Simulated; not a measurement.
# V_Zn (0) in a 32-atom cell of ZnO (P6_3mc), part 2 of 2

Wanted: the geometry of V_Zn at charge 0 in ZnO (P6_3mc), and the states that it brings. We take a cell of 32 host atoms with 1 Zn taken out.

Plane-wave PAW DFT, r2SCAN; relaxation and single points of a defect supercell.

So far: The structure; Relaxing the atoms, r2SCAN.

## (2) Relaxing the atoms, r2SCAN (continued)

Level of this step: plane-wave PAW DFT, r2SCAN; relaxation of all atoms of a defect supercell; PAW set soft_1.

Step by step:

```csv
step,energy less that of the first step (eV),largest force component (eV/Å)
1,0.0000,1.1231
2,-0.4509,0.7181
3,-0.7041,0.1196
4,-0.7100,0.0710
5,-0.7114,0.0654
6,-0.7148,0.0045
7,-0.7148,0.0045
```

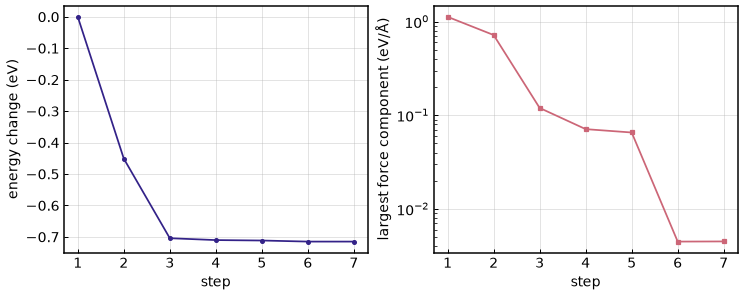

Energy and largest force along the relaxation.

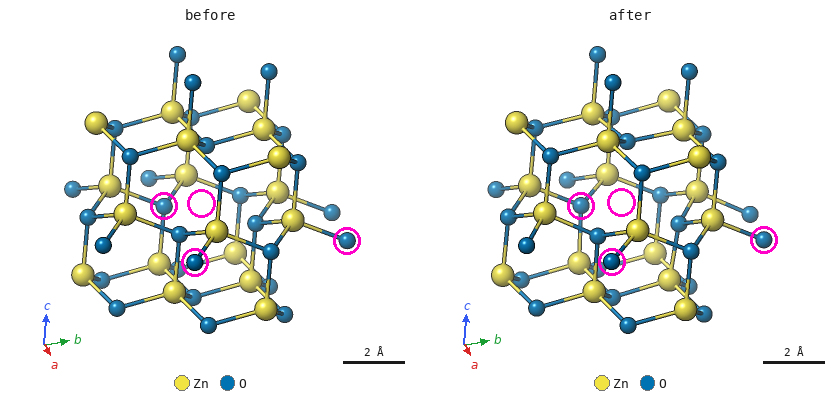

Before and after: the atoms that start within 5 Å of the centre. O3, which moves most, is ringed if it is among them. A ring with no atom in it marks the empty centre.

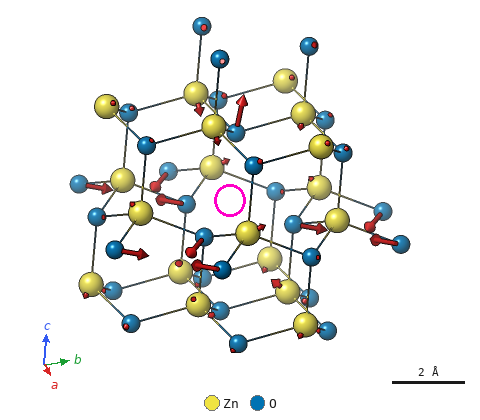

Displacements in the relaxation from the typed sites near the centre, exaggerated, the mean shift taken out; the longest in the cell stands for 0.18 Å. A ring marks the centre wherever it is empty.

The atoms that moved most (Å, from the sites as typed, ahead of the random displacement, the mean shift of all atoms taken out):

```csv
atom,dx,dy,dz,length
O3,-0.160,-0.078,-0.031,0.181
O19,0.143,-0.076,-0.029,0.165
O23,0.019,0.012,0.137,0.139
O26,-0.014,0.113,-0.020,0.116
Zn5,0.033,0.010,-0.045,0.057
Zn24,0.013,-0.044,0.032,0.056
Zn21,0.008,0.011,-0.036,0.039
Zn18,-0.025,0.012,-0.026,0.038
```

Final coordinates:

```xyz
31
Lattice="6.4698 0.0000 0.0000 -3.2349 5.6030 0.0000 0.0000 0.0000 10.4244" Properties=species:S:1:pos:R:3 pbc="T T T"
Zn    1.6405    0.9293    2.6336
Zn   -0.0130    1.8833   -0.0117
O     1.4637    0.8593    4.5550
O     0.0136    1.8609    1.9676
Zn    1.6567    0.9477    7.7758
Zn    0.0065    1.9052    5.2323
O     1.6036    0.9466    9.7894
O     0.0189    1.8836    7.2071
Zn    0.0185    3.7281    2.5885
Zn   -1.6370    4.6922   -0.0008
O     0.0012    3.7486    4.5847
O    -1.6104    4.6550    1.9798
Zn    0.0203    3.7465    7.8307
Zn   -1.6154    4.6645    5.2197
O    -0.0091    3.7537    9.8107
O    -1.6001    4.6767    7.2047
Zn    4.8680    0.9281    2.6190
Zn    3.2159    1.8838   -0.0235
O     5.0015    0.8612    4.5574
O     3.2515    1.8455    1.9692
Zn    4.8669    0.9485    7.7842
O     4.8449    0.9454    9.7901
O     3.2602    1.8834    7.3293
Zn    3.2542    3.6950    2.6407
Zn    1.6064    4.6891   -0.0029
O     3.2269    3.8521    4.5664
O     1.6416    4.6588    1.9772
Zn    3.2567    3.7336    7.7957
Zn    1.6125    4.6582    5.2281
O     3.2239    3.7549    9.7974
O     1.6304    4.6798    7.2038
```

The largest force component ends at 0.0045 eV/Å, within the tolerance of 0.02 eV/Å. The energy fell by 0.71 eV, counted from the randomly displaced start.

Neighbours of the ideal centre at the end:

```csv
atom,distance (Å)
O26,2.088
O23,2.115
O19,2.137
O3,2.142
Zn5,3.146
Zn24,3.157
Zn1,3.175
Zn21,3.180
Zn28,3.185
Zn17,3.207
Zn29,3.228
Zn6,3.229
Zn14,3.232
```

## (3) Single point

Defect states can disperse in a cell of this size, so the energy is taken again at a 2×2×2 shifted mesh, on the relaxed structure. This run also reports how far each state near the gap is spread, and the spin density at the nuclei.

The sampling is now a 2×2×2 shifted mesh.

Contents of q0_M2.point/input.yaml:

```yaml
crystal:
  checkpoint: "../q0_M2.relax.run"
  host: checkpoint
basis:
  ecutwfc: 500
  xc_grid: 2
hamiltonian:
  xc: r2scan
  pseudopotentials: { kind: paw, paw: { folder: soft_1 } }
kpoints:
  mp_grid: { grid: [2, 2, 2], shift: [0.5, 0.5, 0.5] }
magnetization:
  spin_polarized: true
  initial_magnetization: 2
  spin_locking: { lock_magnetization: hard }
scf:
  occupations: { method: fermi_dirac, width: 0.01 }
  max_iter: 60
output:
  forces: true
  eigenvalues: true
  charged_corrections:
    epsilon: [5.3, 5.3, 5.34]
    static_epsilon: [10.07, 10.07, 10.93]
    defect_position: [0.666667, 0.333333, 0.500209]
  eigenstates: { localisation: true }
  populations: true
  efg: {}
  band_densities: [{ bands: [v1, v1] }, { bands: [c1, c1] }]
  write_density: true
  write_potential: true
  volumetric_format: npy
  elf: true
checkpoint:
  read: "../q0_M2.relax.run"
  write: "../q0_M2.point.run"
  compress: false
  write_wavefunctions: false
  write_every: 100000
```

Command:

```sh
dft run input.yaml --threads 4 --pin off --max-ram 7536MiB --backend cpu --events-out ev --progress --plain --runs-dir out
```

Numbers of over 12 decimals in the logs are rounded to 6 here.

The program printed:

```text
[...]
crystal.checkpoint: the structure is that of <dir>, a `relax` run, at its step 7: its result, under r2scan at a charge of 0 e; 31 atoms read, 0 with a starting moment; crystal.structure_sha256 for this input is
[...]
Crystal: 31 atoms, lattice volume = 377.888 Å³
Basis set: ecut = 500 eV, 9573 PW (Γ), exchange–correlation on 96×96×160 points (8 copies of the dense FFT grid, shifted against one another)
Bands: 170, of which v1, the nominal top of the filled ones, is band 138 counted from 1 (137 counted from 0)
Symmetry: 1 space group operations
[...]
k-points: 4 of 8 (time reversal used)
[...]
Stability of the state it starts from, as read at its close in the collinear treatment: not read, because the mixer in use, unlike msr1, does not test its closes by its own steps (another_mixer); its run was given moments
Starting moments: Σ|m| = 2 μB on 31 of 31 sites; this step starts from the density that it was given
[...]
SCF iter  18: F=-58987.211588 eV  HF=-58987.211588 eV  |F-HF|=5.53e-10  |Δ(HF+E_count)|=   2.94e-9  Δρ=1.15e-6 (↑8.65e-7 ↓1.15e-6)  dr2=1.26e-8  dr2_τ=1.77e-10  dr2_m=6.62e-10  M=2.000 μB ∫|m|=2.381 μB  ethr=2.00e-11  ⟨swp⟩=6.6  Hψ=6981  notcnv=0
SCF 1 converged in 18 iterations: F = -58987.211588 eV  dr2 = 1.26e-8
[...]
this state was not tested for a lower state beside it, because the mixer in use, unlike msr1, does not test its closes by its own steps (another_mixer; see scf.mixing.algorithm and scf.lower_state_search)
SCF converged after 18 iterations
Magnetization: 2.0000 μB (139.0000 up, 137.0000 down)
Absolute magnetization: 2.3902 μB (∫|ρ↑−ρ↓|, with the PAW one-centre terms)
[...]
Per-site moments (μB) at R_I (Å): [(0.023080, 0.796417), (0.00577959, 0.810498), (0.368225, 0.790897), [... 28 left out ...]
Free energy (F): -58987.211588 eV
[...]
Internal energy: -58987.210898 eV  (E = F + TS)
E sigma→0 (E₀):  -58987.211243 eV
Entropy (-TS):   -0.000690 eV (-0.022 meV/atom)
Fermi energy:    6.115320 (↑ 7.439870, ↓ 6.114897) eV
[...]
--- Forces (eV/Å), atoms counted from 1 ---
  atom   1  Zn    -0.02895496    -0.00601762     0.00387362
  atom   2  Zn     0.03184013    -0.04886841     0.01841432
  atom   3  O      0.08731679    -0.01354410    -0.03577142
  [... 1 atom left out ...]
  atom   5  Zn     0.00411728     0.07805357     0.05485007
  [... 11 atoms left out ...]
  atom  17  Zn    -0.03913484    -0.00135657     0.10550000
  [... 1 atom left out ...]
  atom  19  O     -0.00390868    -0.04793407    -0.06413068
  [... 1 atom left out ...]
  atom  21  Zn    -0.12204647     0.05331079     0.04028655
  [... 1 atom left out ...]
  atom  23  O     -0.00895047    -0.04782447     0.10129208
  atom  24  Zn    -0.04493734     0.04799959     0.02129149
  [... 1 atom left out ...]
  atom  26  O      0.08033461     0.04477635    -0.01618331
  [... 1 atom left out ...]
  atom  28  Zn    -0.07807654    -0.03425509    -0.00421654
  [... 3 atoms left out ...]
  max |Σ_I F_I| component: 8.74e-3 eV/Å
--- PAW observables at the nuclei: V_zz in 10²¹ V/m², potentials from the cell's mean, atoms counted from 1 ---
  atom   1  Zn V_zz =    -1.447842   η = 0.3251   by run symmetry: allowed
            electrostatic potential = -3944.785463 V   contact ρ = 169866.107994 e/Å³   contact ρ_s (e/Å³): all electrons -0.533198, valence -0.497326
  [... 2 lines on atoms farther from the defect left out ...]
  atom   3  O  V_zz =    +4.369474   η = 0.6341   by run symmetry: allowed
[...]
atom   5  Zn V_zz =    +3.552876   η = 0.6708   by run symmetry: allowed
[...]
atom  17  Zn V_zz =    +0.770042   η = 0.5597   by run symmetry: allowed
[...]
atom  19  O  V_zz =    +5.709174   η = 0.4357   by run symmetry: allowed
[...]
atom  21  Zn V_zz =    +3.375933   η = 0.3651   by run symmetry: allowed
[...]
atom  23  O  V_zz =    +1.294732   η = 0.0335   by run symmetry: allowed
[...]
atom  24  Zn V_zz =    -1.361398   η = 0.4164   by run symmetry: allowed
[...]
atom  26  O  V_zz =    +4.468694   η = 0.5240   by run symmetry: allowed
[...]
atom  28  Zn V_zz =    +3.109731   η = 0.7458   by run symmetry: allowed
[...]
--- Band table (eV; the first three rows and the last of 8) ---
[...]
[... further k-points left out ...]
--- Löwdin populations: 31 sites ---
  site symbol       q [e]    m [muB]
     0     Zn     10.4972     0.0090
     1     Zn     10.5140     0.0022
     2      O      7.0937     0.4286
  [... 1 atom left out ...]
     4     Zn     10.4962     0.0091
  [... 11 atoms left out ...]
    16     Zn     10.4963     0.0088
  [... 1 atom left out ...]
    18      O      7.0665     0.4738
  [... 1 atom left out ...]
    20     Zn     10.4939     0.0102
  [... 1 atom left out ...]
    22      O      7.1655     0.2832
    23     Zn     10.4973     0.0090
  [... 1 atom left out ...]
    25      O      7.0909     0.4274
  [... 1 atom left out ...]
    27     Zn     10.4949     0.0096
  [... 3 atoms left out ...]
  spilling = 0.008931 (of n_electrons = 276.000000)
--- Band densities, each state counted as filled ---
  window                                       electrons  max residual (eV)  cut levels
  bands: [v1, v1]                    1.000000 + 1.000000             2.0e-4           0
  bands: [c1, c1]                    1.000000 + 1.000000             2.2e-4           0
```

Run time: 66 s. Hardware: 4 threads of AMD EPYC 7B13 (Zen 3), shared host; peak memory 2.2 GiB; 4.2 min of CPU time.

In the SCF lines HF is the Harris–Foulkes energy and dr2 the Hartree energy of the density residual, in eV; the loop may stop once dr2 is under the threshold and the program's other checks hold. Hψ counts applications of the Hamiltonian.

Under r2SCAN at a 2×2×2 shifted mesh the largest force component on this structure is 0.13 eV/Å, so it isn't at rest in these settings.

States next to the filling edge at the first k-point, on the run's own zero (eigenstates.tsv). The participation number counts the atoms that a state is spread over, of 31; bands count from 0.

```
spin  band  energy (eV)  occupation  participation  largest share on  share
down   131        5.459        1.00           23.6               O27   0.09
down   132        5.527        1.00           24.7                O4   0.07
down   133        5.568        1.00           22.6                O3   0.08
down   134        5.744        1.00           17.1               O23   0.14
down   135        5.777        1.00           21.1               O23   0.09
down   136        5.879        1.00           11.2                O3   0.21
down   137        6.163        0.01            6.6               O23   0.32
down   138        6.346        0.00            4.4               O19   0.40
down   139        9.944        0.00           29.6               O20   0.04
down   140       10.879        0.00           29.4               O11   0.05
down   141       11.347        0.00           25.8              Zn25   0.06
  up   133        5.354        1.00           25.5               O27   0.07
  up   134        5.425        1.00           23.0               O22   0.08
  up   135        5.431        1.00           17.0               O23   0.13
  up   136        5.452        1.00           24.4                O4   0.07
  up   137        5.734        1.00           24.0               O30   0.08
  up   138        5.754        1.00           24.5               O16   0.07
  up   139        9.871        0.00           29.8               O20   0.04
  up   140       10.802        0.00           29.6               O11   0.05
  up   141       11.287        0.00           26.3               O27   0.05
  up   142       11.404        0.00           22.6              Zn10   0.07
  up   143       11.861        0.00           26.8              Zn21   0.05
```

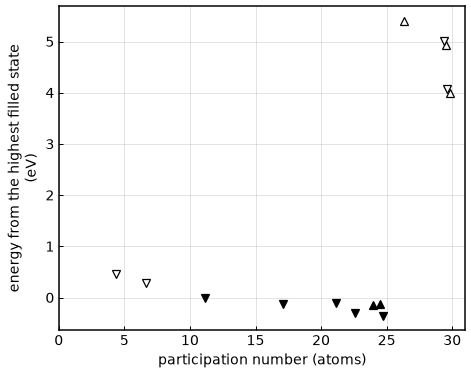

States next to the filling edge at the first k-point: energy against spread. Filled marks are occupied, open marks empty; triangles up and down are the spins.

Under r2SCAN at the first k-point of a 2×2×2 shifted mesh, the highest filled state is spin down, spread over 11 of 31 atoms, and the lowest empty one, 0.28 eV above it, is spin down, spread over 7 of 31 atoms.

Valence electrons by atom (Löwdin), nearest atoms first, with the excess over far atoms of the same element, which can also hold differences between inequivalent host sites (the log counts sites from 0):

```
atom  distance from the centre (Å)  electrons  excess
 O26                          2.09      7.091  -0.215
 O23                          2.12      7.165  -0.140
 O19                          2.14      7.067  -0.239
  O3                          2.14      7.094  -0.212
 Zn5                          3.15     10.496  -0.019
Zn24                          3.16     10.497  -0.018
 Zn1                          3.18     10.497  -0.018
Zn21                          3.18     10.494  -0.021
```

The largest moments in the atoms' spheres: O19 0.41, O3 0.37, O26 0.37, O23 0.24, O20 0.05, Zn6 0.05 μB.

Isotropic hyperfine couplings from the contact spin densities (Fermi contact term with core polarisation, no dipolar part), the largest:

```
atom  isotope  distance from the centre (Å)  contact spin density (e/Å³)  A (MHz)
 Zn6     67Zn                          3.23                        -1.08    -22.5
Zn29     67Zn                          3.23                        -1.07    -22.3
Zn14     67Zn                          3.23                        -1.02    -21.2
 O19      17O                          2.14                        0.438    -19.7
  O3      17O                          2.14                        0.393    -17.7
 O26      17O                          2.09                        0.384    -17.3
 O23      17O                          2.12                        0.333    -15.0
Zn17     67Zn                          3.21                       -0.551    -11.4
Zn24     67Zn                          3.16                       -0.544    -11.3
 Zn1     67Zn                          3.18                       -0.533    -11.1
```

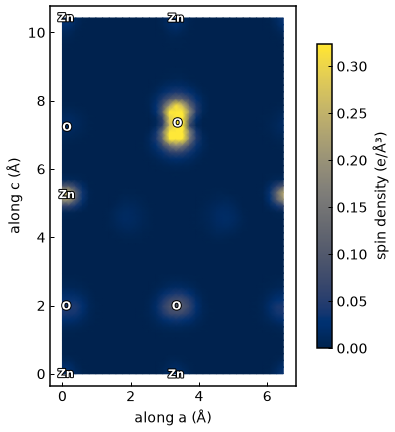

Spin density in the ac plane at fractional y = 0.333, through the centre, with atoms of Zn and O within 0.45 Å of it.

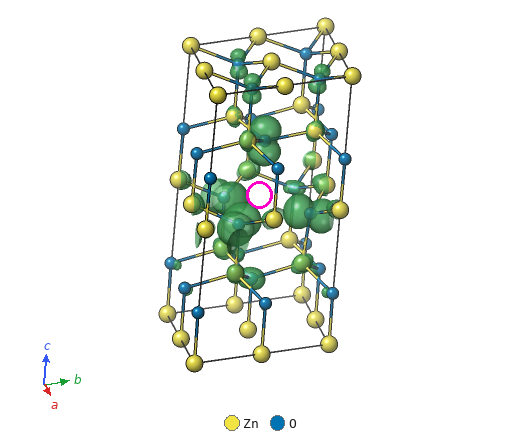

Surface of spin density = 0.034 e/Å³, which holds about 70 % of the integral of its size. A ring marks the centre wherever it is empty. Bonds to atoms that aren't drawn are left out.

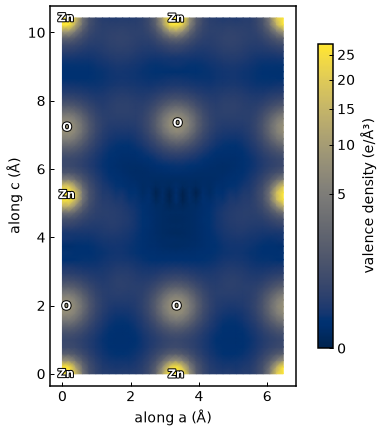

Valence density in the ac plane at fractional y = 0.333, through the centre, with atoms of Zn and O within 0.45 Å of it. It is the smooth field of the valence electrons, not physical close to the nuclei. The colour scale is stretched toward low values.

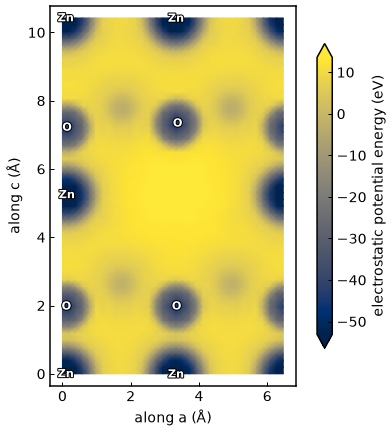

Electrostatic potential energy in the ac plane at fractional y = 0.333, through the centre, with atoms of Zn and O within 0.45 Å of it. With pseudopotentials it is smooth inside the atoms' cores, unlike the true potential.

From the caveats of place-levels on the r2SCAN run of this state at a 2×2×2 shifted mesh, each cut to its opening words:

- charge 0 (2 μB): its alignment with the host at atomic sites is doubtful: the mean over the far sites moves by -0.1331 eV from their farther parts to their nearer, more than [...]
- charge 0 (2 μB): 4 of its atoms bear a moment where their sites in the host bear none, a quarter or more of an element's: the host was run without spin, so run it with spin
- charge 0 (2 μB): its displacements don't fall off away from the defect: farther atoms stand 0.014 Å off the host's places
- charge 0 (2 μB): flagged: stability check not made

## (4) What came out

| Item | Value |
| --- | --- |
| charge | 0 |
| total moment | 2.00 μB, locked in the input |
| energy gained in the first finished relaxation of this state as set up | 0.71 eV, from the randomly displaced start |
| largest displacement from the ideal sites | 0.18 Å |
| atoms nearest to the centre | O 2.09, O 2.12, O 2.14, O 2.14, Zn 3.15, Zn 3.16, Zn 3.18, Zn 3.18, Zn 3.19, Zn 3.21 Å |
| highest filled state at the first k-point | spin down, spread over 11 of 31 atoms |
| lowest empty state at the first k-point | 0.28 eV above it, spin down, spread over 7 of 31 atoms |
| largest moment in an atom's sphere | 0.41 μB on O19; 2 others come within a tenth of that |
| largest contact hyperfine coupling | -23 MHz (67Zn, Zn6) |

What this shows: At charge 0 the cell relaxes by 0.71 eV from its start (a figure that depends in part on that start) in its first finished relaxation; after the last one (r2SCAN) atoms stand up to 0.18 Å from the ideal sites; at the first k-point the highest filled state is spread over 11 of 31 atoms and the lowest empty one lies 0.28 eV above it. place-levels (r2SCAN) holds charge 0 at 2 μB (lowest) and 0 μB (0.21 eV over the lowest), and puts (+1/0) at -0.09 eV (with band filling) and (0/−1) at 0.24 eV above the valence top, with a gap of 1.23 eV. The energy fell by 0.715 eV from the randomly displaced start; against the sites as typed, O3 ends farthest off, by 0.18 Å, once the mean shift is taken out. What this leaves open: the images are only 6.5 Å apart; r2SCAN makes the gap too small and tends to spread out bound carriers; force components of up to 0.13 eV/Å remain in a run at the final settings.

[Logs are printed without paths, hosts, clocks, repeated set-up lines and the standing remarks that a program may print on its own settings, such as how far it seeks lower states.]

[Hosts, paths, dates, database ids (printed as entryN), source tags and the programs' standing remarks are cut or masked in the printed files.]

[A defect's name tells the site on which it was built; relaxed atoms can leave that site.]

[For some hosts the program warned that the k-mesh of the response run may be too coarse for force constants and the static dielectric constant; such warnings are not shown here.]
